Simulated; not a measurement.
**GaSiH3BrO (doublet): relaxing a cheap start**

Aim: relax a generated start of GaSiH3BrO (doublet) and see which bonds hold.

Method: UKS PBE0/def2-SVP; program: unnamed code, Gaussian basis.

## 1. Where the work starts

7 atoms, charge 0, spin multiplicity 2.

Atoms are counted from 1 here; the program's logs count them from 0.

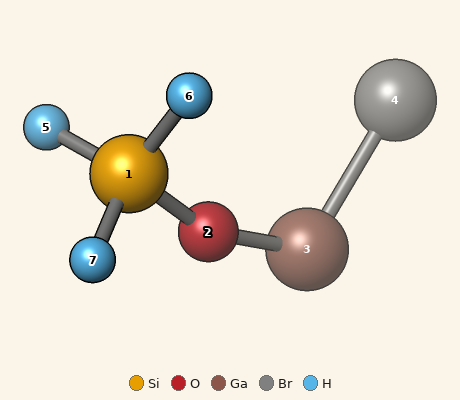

The starting geometry (silicon amber, oxygen red, gallium brown, bromine grey, hydrogen blue); atoms are numbered from 1 in the order of the file.

Geometry (Å):

```csv
atom,x (Å),y (Å),z (Å)
Si1,0.9449,-1.4965,-0.1574
O2,0.0344,-0.1429,0.0172
Ga3,-0.5631,1.4821,-0.2289
Br4,0.4797,2.6152,-1.9152
H5,2.1907,-1.2369,0.5638
H6,1.1560,-1.7109,-1.5878
H7,0.1167,-2.5292,0.4646
```

The start is a generated structure. Sticks and bond lists go by distance. No spin-orbit coupling is included. 

## 2. The run

in.yaml

```yaml
crystal:
  periodic: [false, false, false]
  atoms:
    - {symbol: Si, position_ang: [0.944910, -1.496530, -0.157360]}
    - {symbol: O, position_ang: [0.034380, -0.142910, 0.017240]}
    - {symbol: Ga, position_ang: [-0.563130, 1.482090, -0.228910]}
    - {symbol: Br, position_ang: [0.479650, 2.615190, -1.915160]}
    - {symbol: H, position_ang: [2.190660, -1.236940, 0.563780]}
    - {symbol: H, position_ang: [1.156040, -1.710860, -1.587780]}
    - {symbol: H, position_ang: [0.116680, -2.529160, 0.464630]}
basis:
  gaussian: {orbitals: def2-SVP}
magnetization: {spin_polarized: true, initial_magnetization: 1}
hamiltonian: {xc: pbe0}
relax: {f_tol: 0.01, max_steps: 150}
```

Launch:

```
> dft run in.yaml --threads 2 --pin off --events-out ev --progress --plain --max-ram 34560MiB --backend cuda --devices 0, --max-vram 37GiB
```

Output, cut to the lines that bear on the results:

```text
Functional definition: PBE0
  name "PBE0"
  cite "Adamo & Barone, J. Chem. Phys. 110, 6158 (1999) doi:10.1063/1.478522"
  cite "Perdew, Burke & Ernzerhof, Phys. Rev. Lett. 77, 3865 (1996) doi:10.1103/PhysRevLett.77.3865"
  parent pbe
[...]
1133 factors; integrals over basis functions are off by at most 6.0e-4 eV
[...]
mean field -132360.13387617 eV, -4864.1452030282 hartree, gradient 8.6e-5 eV, S^2 0.752846; 0 other end points of the search recorded, 0 dependent functions left out
[...]
reference -132360.13390567 eV, -4864.1452041122 hartree; 46, 45 occupied and 65, 66 virtual orbitals, 1133 factors
relax step   1: F+E_penalty+E_count = -132360.13387617 eV  Δ(F+E_penalty+E_count) = +0.000e0 eV  max|allowed force component| = 7.960e-1 eV/Å  Δτ_max = 0.0000 Å  (29 SCF iters, accepted)
[...]
relax step   3: F+E_penalty+E_count = -132360.28222998 eV  Δ(F+E_penalty+E_count) = -3.356e-3 eV  max|allowed force component| = 9.503e-2 eV/Å  Δτ_max = 0.0303 Å  (30 SCF iters, accepted)
[...]
relax step   5: F+E_penalty+E_count = -132360.28285421 eV  Δ(F+E_penalty+E_count) = -2.508e-4 eV  max|allowed force component| = 2.003e-2 eV/Å  Δτ_max = 0.0090 Å  (30 SCF iters, accepted)
[...]
relax step   7: F+E_penalty+E_count = -132360.28615551 eV  Δ(F+E_penalty+E_count) = -2.977e-3 eV  max|allowed force component| = 2.063e-2 eV/Å  Δτ_max = 0.0443 Å  (32 SCF iters, accepted)
[...]
relax step   9: F+E_penalty+E_count = -132360.28664659 eV  Δ(F+E_penalty+E_count) = -2.234e-4 eV  max|allowed force component| = 3.601e-2 eV/Å  Δτ_max = 0.0630 Å  (29 SCF iters, accepted)
[...]
relax step  10: F+E_penalty+E_count = -132360.28657645 eV  Δ(F+E_penalty+E_count) = +7.013e-5 eV  max|allowed force component| = 3.673e-2 eV/Å  Δτ_max = 0.0100 Å  (28 SCF iters, rejected (line search))
[...]
relax step  11: F+E_penalty+E_count = -132360.28675543 eV  Δ(F+E_penalty+E_count) = -1.088e-4 eV  max|allowed force component| = 8.929e-3 eV/Å  Δτ_max = 0.0050 Å  (26 SCF iters, accepted)
1133 factors; integrals over basis functions are off by at most 6.9e-4 eV
mean field -132360.28675543 eV, -4864.1508212373 hartree, gradient 1.9e-5 eV, S^2 0.753098; 1 other end points of the search recorded, 0 dependent functions left out
[...]
reference -132360.28678512 eV, -4864.1508223284 hartree; 46, 45 occupied and 65, 66 virtual orbitals, 1133 factors
Total energy: -132360.28678512 eV, -4864.1508223284 hartree
Atom 0 at     0.887318    -1.440037    -0.122750 Å, force    -0.003803     0.008929    -0.002071 eV/Å
Atom 1 at    -0.099267    -0.139729     0.189633 Å, force     0.004287    -0.007321    -0.000053 eV/Å
Atom 2 at    -0.546352     1.523013    -0.255730 Å, force     0.000314    -0.001033     0.000031 eV/Å
Atom 3 at     0.553948     2.575683    -2.017795 Å, force    -0.000340    -0.000043    -0.000406 eV/Å
Atom 4 at     2.208188    -1.263966     0.554733 Å, force    -0.001066    -0.002546     0.002097 eV/Å
Atom 5 at     1.120440    -1.597376    -1.591810 Å, force    -0.001447    -0.001586     0.001998 eV/Å
Atom 6 at     0.234915    -2.676707     0.400160 Å, force     0.002056     0.003601    -0.001597 eV/Å
Dipole moment:    -0.171074     0.033844     0.162645 e Å
```

It took 17 s on 1 × NVIDIA H100 80GB HBM3 with 2 threads of AMD EPYC 7R13 (Zen 3), shared host; peak host memory 4.2 GiB.

The steps of the relaxation:

```csv
step,energy from step 1 (eV),largest force component (eV/Å)
1,0.0000,0.7960
2,-0.1450,0.2555
3,-0.1484,0.0950
4,-0.1487,0.0231
5,-0.1490,0.0200
6,-0.1493,0.2533
7,-0.1523,0.0206
8,-0.1525,0.0075
9,-0.1528,0.0360
10,-0.1527,0.0367
11,-0.1529,0.0089
```

The force was under the threshold of 0.01 eV/Å already at step 8, but the program went on to step 11.

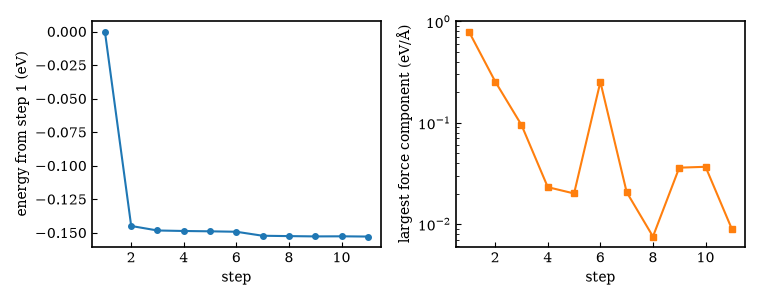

Energy and largest force along the relaxation.

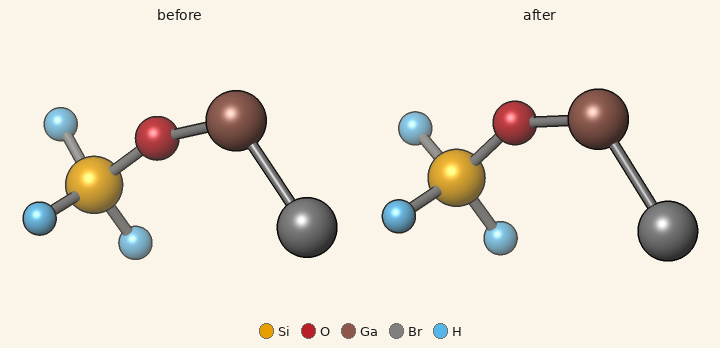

Before and after, at one scale.

Close pairs (by a distance rule), those that changed most:

```csv
bond,before (Å),after (Å),change (Å)
Ga3–Br4,2.284,2.329,+0.045
Si1–H6,1.462,1.496,+0.034
Si1–H5,1.463,1.495,+0.032
Si1–H7,1.463,1.493,+0.030
O2–Ga3,1.749,1.778,+0.030
Si1–O2,1.641,1.662,+0.021
```

Mulliken charges at the end point, from the report:

```csv
atom,value (e)
Si1,0.58
O2,-0.62
Ga3,0.58
Br4,-0.24
H5,-0.10
H6,-0.10
H7,-0.10
```

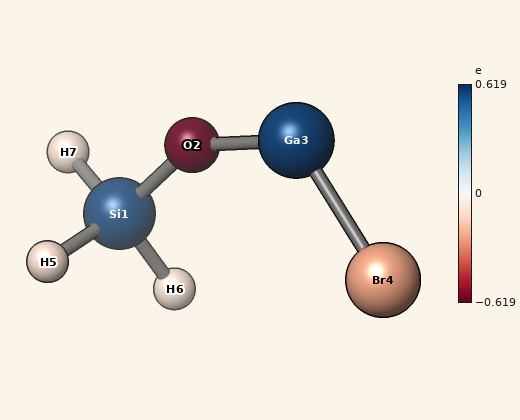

Mulliken charges at the end point, from the report, as colours on the atoms.

At the end: Bond lengths: Si1–O2 1.662 Å, Si1–H5 1.495 Å, Si1–H6 1.496 Å, Si1–H7 1.493 Å, O2–Ga3 1.778 Å, Ga3–Br4 2.329 Å. Angles: O2–Si1–H5 110.3°, O2–Si1–H6 111.1°, O2–Si1–H7 108.8°, H5–Si1–H6 108.7°, H5–Si1–H7 109.0°, H6–Si1–H7 109.0°, Si1–O2–Ga3 146.5°, O2–Ga3–Br4 119.6°.

## 3. What came out

```
                  quantity            value
                     steps               11
             energy gained         0.153 eV
shift from the start (rms)          0.137 Å
              total energy  -132360.2868 eV
             dipole moment           1.15 D
                      ⟨S²⟩            0.753
```

**Reading.** The bonds of the start are those of the end. Ga3–Br4 went from 2.284 to 2.329 Å. No vibrations were run, so this is a stationary point, not a proven minimum, and this spin need not be the ground state's.
